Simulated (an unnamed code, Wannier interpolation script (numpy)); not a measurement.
# MnAu: Hall response at cheaper and tighter settings

Aim: repeat the whole chain for MnAu with tighter settings, and see what each step buys.

Method: PBE, plane waves, spinors with spin–orbit coupling; Wannier interpolation on the unnamed code's states.

### Step 1. The structure

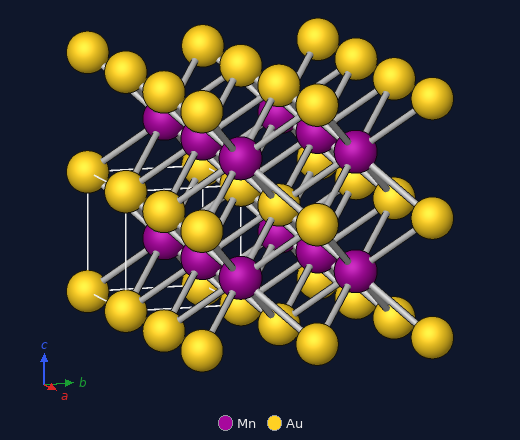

The starting structure, seen slightly off an axis (manganese purple, gold yellow). 3×2×2 cells are drawn. Some periodic images of atoms are drawn too.

The cell is taken from the Materials Project. The cell comes from a database of computed structures and need not be a phase that has been made.

### Step 2. The state with spin–orbit coupling, the unnamed code

Without spin–orbit coupling the anomalous Hall conductivity of a collinear magnet vanishes, so the run uses two-component states. It also sets the energy scale for the windows of the Wannier step. With the coupling on, the direction of the moments lowers the symmetry and decides which components may be finite. A path through the zone is solved too, as a test for the model.

Starting order: parallel moments, majority spin along (0.00, 0.00, 1.00).

The input, input.yaml:

```yaml
crystal:
  lattice:
    - [3.20775807, 0.0, 0.0]
    - [0.0, 3.20775807, 0.0]
    - [0.0, 0.0, 3.20775807]
  atoms:
    - { symbol: Mn, position: [0.5, 0.5, 0.5], spin: 3.5, spin_axis: [0.0, 0.0, 1.0] }
    - { symbol: Au, position: [0.0, 0.0, 0.0] }
kpoints:
  mp_grid: { grid: [5, 5, 5] }
  band_path:
    path:
      - [0.0, 0.0, 0.0]
      - [0.0, 0.5, 0.0]
      - [0.5, 0.5, 0.0]
      - [0.0, 0.0, 0.0]
      - [0.5, 0.5, 0.5]
      - [0.0, 0.5, 0.0]
    npoints: 15
scf:
  occupations: { method: fermi_dirac, width: 0.05 }
  n_extra_bands: 20
  max_iter: 120
hamiltonian:
  xc: pbe
  pseudopotentials: { kind: nc_fr }
magnetization:
  noncollinear: true
  spin_orbit: true
basis:
  ecutwfc: 910.0
output:
  write_bands: true
  eigenvalues: true
checkpoint:
  write: ck
```

On the command line:

```bash
dft run input.yaml --threads 2 --pin off --max-ram 5120MiB --backend cpu --events-out ev --progress --plain --runs-dir out
```

Numbers of over 12 decimals in the logs are rounded to 6 here.

Output:

```text
Warning: basis.ecutwfc = 910 eV is below the records' recommended 1306.14654 eV, and the density's cutoff is lower with it unless basis.ecutrho_ratio is high enough to keep the records' density cutoff: compare with a run at a higher cutoff
scf.n_extra_bands = 20 over 34 filled bands (N_el = 34.0): the run solves 54 bands
Engine: dft, aarch64-unknown-linux-gnu
Pseudopotentials: kind: nc_fr
[...]
k-point 0: bands = [... 30 lower, 15.8383, 15.9678, 16.0677, 18.4388, 18.4438, 19.3266, 19.3806, 19.4309, ... 16 higher]
  k-point 1: bands = [... 30 lower, 15.3933, 15.5962, 15.7815, 18.1719, 18.3351, 18.7284, 18.8978, 19.2662, ... 16 higher]
  k-point 2: bands = [... 30 lower, 14.9083, 15.3530, 15.4151, 16.2987, 16.8586, 17.6666, 18.1338, 18.2626, ... 16 higher]
  k-point 17: bands = [... 30 lower, 15.4524, 15.4615, 16.7300, 16.9115, 19.1785, 19.6159, 19.6224, 21.0660, ... 16 higher]
[key lines of the parts left out:]
SCF converged after 12 iterations
Magnetization: |M| = 3.8286 μB,  M = (-0.0000, +0.0000, +3.8286) μB
Free energy (F): -6982.149959 eV
Fermi energy:    17.431228 eV
```

It took 48 s on 2 threads of Arm Neoverse V1, shared host; peak memory 0.61 GiB.

Numbers from this step:

| Property | Result |
| --- | --- |
| Fermi energy | 17.43 eV |
| magnetization | 3.829 μB |

The run ends ferromagnetic, in the typed pattern.

The cutoff lies under the one recommended for these potentials, to save time; total energies need not be converged at it.

### Step 3. Overlaps and projections

The dense sums are done on a tight-binding model made from this coarse mesh. The frozen window covers the Fermi energy, where the model has to be best; the outer window reaches high to give the trial orbitals states to project on.

Trial orbitals: Mn 4s, Mn 4p, Mn 3d, Au 6s, Au 6p and Au 5d (36 spinor functions). The windows are counted from the Fermi energy of the run before: outer to 38.4 eV above it, frozen to 2.0 eV.

input.yaml, the sections that differ from step 2:

```yaml
kpoints:
  mp_grid: { grid: [5, 5, 5] }
checkpoint:
  read: ck
  post_process_only: true
output:
  wannier:
    kmesh: [4, 4, 4]
    projections:
      - { species: Mn, l: s, shell: 4 }
      - { species: Mn, l: p, shell: 4 }
      - { species: Mn, l: d, shell: 3 }
      - { species: Au, l: s, shell: 6 }
      - { species: Au, l: p, shell: 6 }
      - { species: Au, l: d, shell: 5 }
    seedname: w
    disentanglement:
      window: [8.16, 55.81]
      frozen_window: [8.16, 19.43]
      conv_tol: 1.0e-07
      mix: 0.5
    minimise: true
    conv_tol: 1.0e-05
    max_iter: 1500
    write_tb: true
    ahc: { kmesh: [16, 16, 16], sigma_tolerance_s_per_cm: 25.0 }
# crystal, scf, hamiltonian, magnetization, basis: as in step 2
```

Output:

```text
[...]
Mn: the file doesn't list 4p, so it is added from the neutral free atom
Au: the file doesn't list 6p, so it is added from the neutral free atom
[...]
Crystal: 2 atoms, lattice volume = 33.007 Å³
Basis set: ecut = 910 eV, 2103 PW (Γ)
Bands: 54, of which v1, the nominal top of the filled ones, is band 34 counted from 1 (33 counted from 0)
Symmetry: 8 space group operations + 8 with time reversal
[...]
k-point 2: bands = [... 30 lower, 14.9083, 15.3530, 15.4151, 16.2987, 16.8586, 17.6666, 18.1338, 18.2626, ... 16 higher]
  k-point 17: bands = [... 30 lower, 15.4524, 15.4615, 16.7300, 16.9115, 19.1785, 19.6159, 19.6224, 21.0660, ... 16 higher]
Wannier search: line search 1 of at most 1500: gauge-dependent spread (as the search counts it) 16.0924880 Å², largest recent change 5.7e0 Å² and fall left 5.8e-2 Å² against conv_tol 1.0e-5 Å², 0 stops escaped
[key lines of the parts left out:]
Magnetization: |M| = 3.8286 μB,  M = (+0.0000, +0.0000, +3.8286) μB
Free energy (F): -6982.149959 eV
Fermi energy:    17.431228 eV
```

Wall time 3.8 min (2 threads); peak memory 0.91 GiB; 7.5 min of CPU time.

Read from the output:

- gauge-invariant spread: 25.24 Å²
- total spread: 31.02 Å²
- line searches of the spread: 37
- subspace iterations: 75
- mean miss of frozen states between mesh points: 0.004388 eV

The run warns that some states missed the solver's threshold; the test on the path below shows whether that reached the model.

### Step 4. Interpolation on dense meshes

Now the model is summed over the zone. Several meshes show the convergence; the finer ones use the symmetry of the state to skip equivalent points.

A script picks the subspace from the projections, lowers the spread by a short descent, and takes spin and orbital operators from the orthonormalised projections. Pairs of states closer than 0.02 eV are damped in the spin and orbital sums (the key broadening serves the optics alone). Meshes are rounded to multiples of the Wannier mesh, and the results are averaged over the point group, which imposes its zeros and equalities. The tops of the windows are set anew from the energies on the Wannier mesh. Vectors are given as (σ_yz, σ_zx, σ_xy). The axis is that of the majority spin, which the programs print as a positive magnetization (up less down electrons); the magnetic moment of electrons points against their spin, so papers that count along it give the other sign.

The input, berry.in:

```
seed = w
model = projections
fermi_energy = 17.43123
temperature = 300
threads = 2
electrons = 18
moments = -0.000 -0.000 3.534  0.000 0.000 0.048
meshes = 16 16 16  36 36 36  56 56 56
reduce_mesh = true
outer_window = 8.16 55.77
frozen_window = 8.16 19.43
subspace_iterations = 15
spread_steps = 150
start = atomic
broadening = 0.2
plane = -0.5 -0.0 -0.5  1 0 0  0 0 1
plane_points = 61
node_window = 0.2
node_mesh = 14
tight_binding_limit = true
bands_file = bands.tsv
path = 0 0 0  0 0.5 0  0.5 0.5 0  0 0 0  0.5 0.5 0.5  0 0.5 0
check_window = 1.5
```

On the command line:

```bash
python berry.py berry.in
```

Output:

```text
Wannier interpolation of Berry-phase quantities

 bands 89, functions 36, k-points 64 (4 4 4), neighbours 6
 states in the outer window: 64 to 72; frozen: 18 to 23
 subspace: Omega_I = 25.2238 A^2 after 15 iterations; least singular value of the projections 8.34e-02; spread descent 42 steps; share on the trial orbitals 0.9866
 total spread 41.1388 A^2
   n      centre (A)                     spread (A^2)
   1    1.6039    1.6039    1.6039     1.4760
   2    1.6039    1.6039    1.6039     1.4582
   3    1.6039    1.6039    1.6039     1.7084
   4    1.6039    1.6039    1.6039     1.8276
   5    1.6039    1.6039    1.6039     1.7087
   6    1.6039    1.6039    1.6039     1.8277
[...]
sums are averaged over 16 operations of the point group (8 with time reversal)
 Fermi level of the model for 18 electrons at 300 K: 17.5380 eV (+107 meV from the typed one)

 bands on the path within 1.5 eV of the Fermi level: miss against the run's own, r.m.s. 20.2 meV, largest 161 meV (640 levels)
 model ready after 11 s

 anomalous Hall conductivity at the Fermi level (S/cm)
   mesh            T = 0: yz          zx          xy    |  T: yz          zx          xy       seconds   points summed
   16   16   16          0.0         0.0      -193.1  |         0.0         0.0      -171.7       6.5      4096
   36   36   36          0.0         0.0      -336.5  |         0.0         0.0      -249.9       7.7      4800
   56   56   56          0.0         0.0      -191.6  |         0.0         0.0      -218.8      28.5     18432
 mesh 16 16 16: spin Hall z:xy x:yz y:zx     123.2      27.5     -78.5; orbital     888.0     966.6     891.0; Nernst   0.000   0.000  -1.151
 mesh 36 36 36: spin Hall z:xy x:yz y:zx     131.8     222.4     -74.6; orbital     932.0    1039.5     920.7; Nernst   0.000   0.000  -1.106
 mesh 56 56 56: spin Hall z:xy x:yz y:zx     139.8     155.9     -94.4; orbital     932.9    1016.2     921.7; Nernst   0.000   0.000  -1.110
 without the off-diagonal position elements, mesh 36 36 36, at T:         0.0         0.0      -234.5
 largest part removed by the averaging on the shifted mesh 16 16 16 (noise of model and mesh): ahc 14, shc 45, ohc 64

 at the Fermi level, T = 300 K: states below 18.000, density of states 1.097 /eV a cell
 anomalous Nernst conductivity yz zx xy (A/(m K)):     0.000     0.000    -1.110
 plasma energies xx yy zz (eV):    6.701    6.701    6.709
 spin moment of the model (muB):    0.000    0.000    4.092
 orbital moment about the atoms (muB):   0.0000   0.0000   0.0322
 spin Hall conductivity ((hbar/e) S/cm); rows current, columns field
   x         0.0        0.0        0.0
             0.0        0.0      155.9
             0.0       94.4        0.0
   y         0.0        0.0     -155.9
             0.0        0.0        0.0
           -94.4        0.0        0.0
   z         0.0      139.8        0.0
          -139.8        0.0        0.0
             0.0        0.0        0.0
 orbital (atom-centred) Hall conductivity ((hbar/e) S/cm); rows current, columns field
   x         0.0        0.0        0.0
             0.0        0.0     1016.2
             0.0     -921.7        0.0
   y         0.0        0.0    -1016.2
             0.0        0.0        0.0
           921.7        0.0        0.0
   z         0.0      932.9        0.0
          -932.9        0.0        0.0
             0.0        0.0        0.0
[...]
curvature map on 61 x 61 points: largest |Omega| x y z (A^2)       15.3        0.0       27.7

 touching points of neighbouring bands within 0.2 eV: 31 found (8 s; the search isn't exhaustive)
    k (fractional)              lower band  E-EF (eV)  Chern number
  -0.3635   0.3635   0.2768       18      -0.071 line or unresolved
   0.3635  -0.3635   0.2768       18      -0.071 line or unresolved
  -0.3306   0.3306  -0.3309       17      -0.163 line or unresolved
   0.3306  -0.3306  -0.3309       17      -0.163 line or unresolved
  -0.3306  -0.3306   0.3309       17      -0.163 line or unresolved
   0.2331   0.2873   0.5000       18       0.155 line or unresolved
   0.2873   0.2331  -0.5000       18       0.155 line or unresolved
   0.3300   0.3300  -0.3471       18      -0.055 line or unresolved
  -0.4104   0.4319   0.0000       19      -0.126 line or unresolved
   0.4319  -0.4104   0.0000       19      -0.126 line or unresolved
  -0.3300   0.3300   0.3471       18      -0.055 line or unresolved
   0.3300  -0.3300   0.3471       18      -0.055 line or unresolved
   0.3635   0.3635  -0.2768       18      -0.071 line or unresolved
   0.3774   0.4254   0.0000       19       0.070 line or unresolved
   0.4254   0.3774   0.0000       19       0.070 line or unresolved
   0.3635  -0.3635  -0.2768       18      -0.071 line or unresolved
  -0.3635   0.3635  -0.2768       18      -0.071 line or unresolved
   0.3300  -0.3300  -0.3471       18      -0.055 line or unresolved
  -0.3300   0.3300  -0.3471       18      -0.055 line or unresolved
  -0.3300  -0.3300   0.3471       18      -0.055 line or unresolved
  -0.3677   0.4226   0.0000       19       0.127 line or unresolved
   0.4226  -0.3677   0.0000       19       0.127 line or unresolved
  -0.1198   0.3782  -0.5000       18      -0.144 line or unresolved
   0.3782  -0.1198   0.5000       18      -0.144 line or unresolved
   0.1513   0.3558  -0.5000       18      -0.007 line or unresolved
   0.3558   0.1513  -0.5000       18      -0.007 line or unresolved
   0.1728  -0.3390  -0.5000       18       0.058 line or unresolved
  -0.3390   0.1728   0.5000       18       0.058 line or unresolved
  -0.2136  -0.3048   0.5000       18       0.135 line or unresolved
  -0.3047  -0.2136   0.5000       18       0.135 line or unresolved
  -0.3635  -0.3635   0.2768       18      -0.071 line or unresolved

 done after 72 s
```

Run time: 73 s. Hardware: 2 threads; peak memory 0.33 GiB; 2 min of CPU time.

The model's spin moment lies too far from the self-consistent one (limit: 5 % plus 0.06 μB), so its sums are not taken as properties.

Read from the output:

* least singular value of the projections: 0.08341
* miss along the path near the Fermi energy, r.m.s.: 0.02017 eV
* miss along the path near the Fermi energy, largest: 0.1608 eV

### Step 5. The state with spin–orbit coupling, the unnamed code

The chain is run anew with the cutoff, the self-consistent mesh and the top of the frozen window raised together, so their effects aren't told apart.

Starting order: parallel moments, majority spin along (0.00, 0.00, 1.00).

input.yaml, the sections that differ from step 3:

```yaml
kpoints:
  mp_grid: { grid: [7, 7, 7] }
  band_path:
    path:
      - [0.0, 0.0, 0.0]
      - [0.0, 0.5, 0.0]
      - [0.5, 0.5, 0.0]
      - [0.0, 0.0, 0.0]
      - [0.5, 0.5, 0.5]
      - [0.0, 0.5, 0.0]
    npoints: 15
basis:
  ecutwfc: 1040.0
output:
  write_bands: true
  eigenvalues: true
checkpoint:
  write: ck
# crystal, scf, hamiltonian, magnetization: as in step 3
```

On the command line:

```bash
dft run input.yaml --threads 2 --pin off --max-ram 5120MiB --backend cpu --events-out ev --progress --plain --runs-dir out
```

Output:

```text
[...]
Crystal: 2 atoms, lattice volume = 33.007 Å³
Basis set: ecut = 1040 eV, 2517 PW (Γ)
Bands: 54, of which v1, the nominal top of the filled ones, is band 34 counted from 1 (33 counted from 0)
Symmetry: 8 space group operations + 8 with time reversal
[...]
k-points: 40 of 343 (time reversal used)
[...]
k-point 0: bands = [... 30 lower, 15.7248, 15.8658, 15.9656, 18.5048, 18.5066, 19.4390, 19.4930, 19.5423, ... 16 higher]
  k-point 1: bands = [... 30 lower, 15.4505, 15.6790, 15.7527, 18.3539, 18.4912, 19.0623, 19.2094, 19.4166, ... 16 higher]
  k-point 2: bands = [... 30 lower, 15.1144, 15.2066, 15.4600, 17.8443, 17.9954, 18.3759, 18.6549, 18.8286, ... 16 higher]
  k-point 39: bands = [... 30 lower, 15.3461, 15.6700, 16.5600, 16.7628, 19.7559, 19.7567, 19.7978, 21.0631, ... 16 higher]
[key lines of the parts left out:]
SCF converged after 12 iterations
Magnetization: |M| = 4.3100 μB,  M = (-0.0000, -0.0000, +4.3100) μB
Free energy (F): -6982.771656 eV
Fermi energy:    17.538237 eV
```

Elapsed: 87 s, on 2 threads; peak memory 0.71 GiB.

Numbers from this step:

```yaml
fermi_energy: 17.54 eV
magnetization: 4.310 μB
```

The run ends ferromagnetic, in the typed pattern.

Against the run before, the free energy moves by -311 meV an atom.

### Step 6. Overlaps and projections

The Wannier step is made anew for this run.

Trial orbitals: Mn 4s, Mn 4p, Mn 3d, Au 6s, Au 6p and Au 5d (36 spinor functions). The windows are counted from the Fermi energy of the run before: outer to 38.4 eV above it, frozen to 3.0 eV.

input.yaml, the sections that differ from step 5:

```yaml
kpoints:
  mp_grid: { grid: [7, 7, 7] }
checkpoint:
  read: ck
  post_process_only: true
output:
  wannier:
    kmesh: [4, 4, 4]
    projections:
      - { species: Mn, l: s, shell: 4 }
      - { species: Mn, l: p, shell: 4 }
      - { species: Mn, l: d, shell: 3 }
      - { species: Au, l: s, shell: 6 }
      - { species: Au, l: p, shell: 6 }
      - { species: Au, l: d, shell: 5 }
    seedname: w
    disentanglement:
      window: [8.08, 55.92]
      frozen_window: [8.08, 20.54]
      conv_tol: 1.0e-07
      mix: 0.5
    minimise: true
    conv_tol: 1.0e-05
    max_iter: 1500
    write_tb: true
    ahc: { kmesh: [16, 16, 16], sigma_tolerance_s_per_cm: 10.0 }
# crystal, scf, hamiltonian, magnetization, basis: as in step 5
```

Output:

```text
[...]
Mn: the file doesn't list 4p, so it is added from the neutral free atom
Au: the file doesn't list 6p, so it is added from the neutral free atom
[...]
Crystal: 2 atoms, lattice volume = 33.007 Å³
Basis set: ecut = 1040 eV, 2517 PW (Γ)
Bands: 54, of which v1, the nominal top of the filled ones, is band 34 counted from 1 (33 counted from 0)
Symmetry: 8 space group operations + 8 with time reversal
[...]
k-point 0: bands = [... 30 lower, 15.7248, 15.8658, 15.9656, 18.5048, 18.5066, 19.4390, 19.4930, 19.5423, ... 16 higher]
  k-point 1: bands = [... 30 lower, 15.4505, 15.6790, 15.7527, 18.3539, 18.4912, 19.0623, 19.2094, 19.4166, ... 16 higher]
  k-point 2: bands = [... 30 lower, 15.1144, 15.2066, 15.4600, 17.8443, 17.9954, 18.3759, 18.6549, 18.8286, ... 16 higher]
  k-point 39: bands = [... 30 lower, 15.3461, 15.6700, 16.5600, 16.7628, 19.7559, 19.7567, 19.7978, 21.0631, ... 16 higher]
[...]
[key lines of the parts left out:]
Magnetization: |M| = 4.3100 μB,  M = (-0.0000, +0.0000, +4.3100) μB
Free energy (F): -6982.771656 eV
Fermi energy:    17.538237 eV
```

Run time: 5.2 min. Hardware: 2 threads; peak memory 1 GiB; 10 min of CPU time.

Read from the output:

* gauge-invariant spread: 25.37 Å²
* total spread: 31.21 Å²
* line searches of the spread: 38
* subspace iterations: 70
* mean miss of frozen states between mesh points: 0.007509 eV

The run warns that some states missed the solver's threshold; the test on the path below shows whether that reached the model.

[end of part 1 of 2]

[Logs and program files are shortened in this print: banners, set-up blocks, solver, clock and traceback lines can be left out without a mark of their own.]

[Logs are printed without paths, hosts, clocks, repeated set-up lines and the standing remarks that a program may print on its own settings, such as how far it seeks lower states.]

[Hosts, paths, dates, database ids (printed as entryN), source tags and the programs' standing remarks are cut or masked in the printed files.]

[Where a cell is said to come from a database of computed structures, the database is the Materials Project.]

[Lattice constants of own cells that a recipe calls measured were typed without a cited source.]
